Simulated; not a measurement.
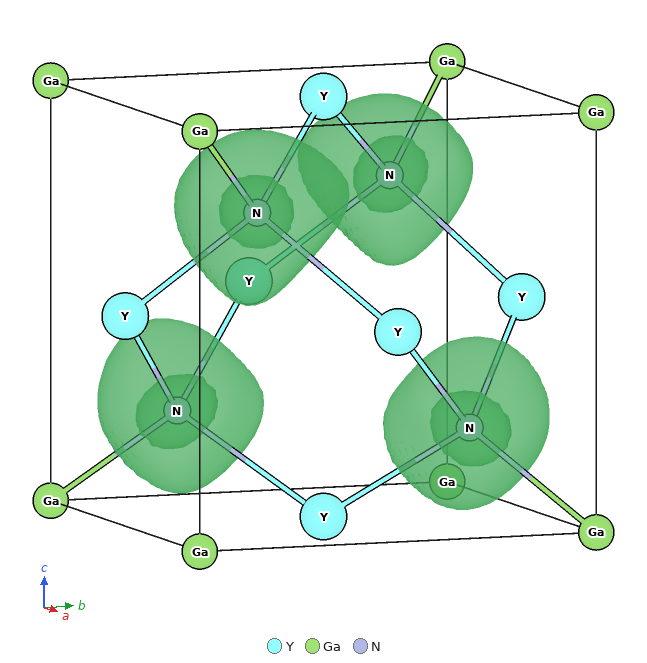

Y₃GaN₄. Isosurface of the ELF at 0.7 (green), seen slightly off an axis. Only the valence region is drawn (cores and ρ < 0.01 e/Å³ removed). Sticks mark near contacts.

Space group P-43m.

Theory: DFT r2SCAN, scalar-relativistic, plane waves, PAW.

In a PAW calculation such maps are meaningful between the atoms, not at the nuclei.

```
Y Ga N
1.0
     5.07877    0.00000    0.00000
     0.00000    5.07877    0.00000
     0.00000    0.00000    5.07877
Y Ga N
3 1 4
Direct
  0.50000 0.50000 0.00000
  0.50000 0.00000 0.50000
  0.00000 0.50000 0.50000
  0.00000 0.00000 0.00000
  0.76793 0.76793 0.23207
  0.76793 0.23207 0.76793
  0.23207 0.76793 0.76793
  0.23207 0.23207 0.23207
```

Identify the bonds, lone pairs and shells in this picture.

Answer. The ELF exceeds this value in four regions wrapped around N (the valence shell of each), counted in one cell of 8 atoms. Any copies at cell faces, edges or corners count once.

Values along the shortest contacts:
Ga–N (2.04 Å): the ELF peaks at about 0.80 in the valence shell of N, 0.7 Å from its nucleus, and is about 0.40 at the midpoint. Y–N (2.26 Å): the ELF peaks at about 0.85 in the valence shell of N, 0.6 Å from its nucleus, and drops to about 0.20 between the two atoms; a largely ionic contact.

Does the calculation give a band gap?

Answer. It is gapped, with a Kohn–Sham gap of 0.77 eV on the k-point mesh (the band edges may lie off the mesh, which would make the gap smaller).

Cost: the r2SCAN cell relaxation behind this (8 atoms in its input) took 39 s on 2 threads of Intel Xeon at 2.5 GHz (Skylake/Cascade Lake), with a peak memory of 0.69 GiB. Launch command: `dft run input.yaml --threads 2 --pin off --max-ram 5120MiB --backend cpu --events-out ev --progress --plain --runs-dir out`. The host was shared with other jobs. The program was a development build.
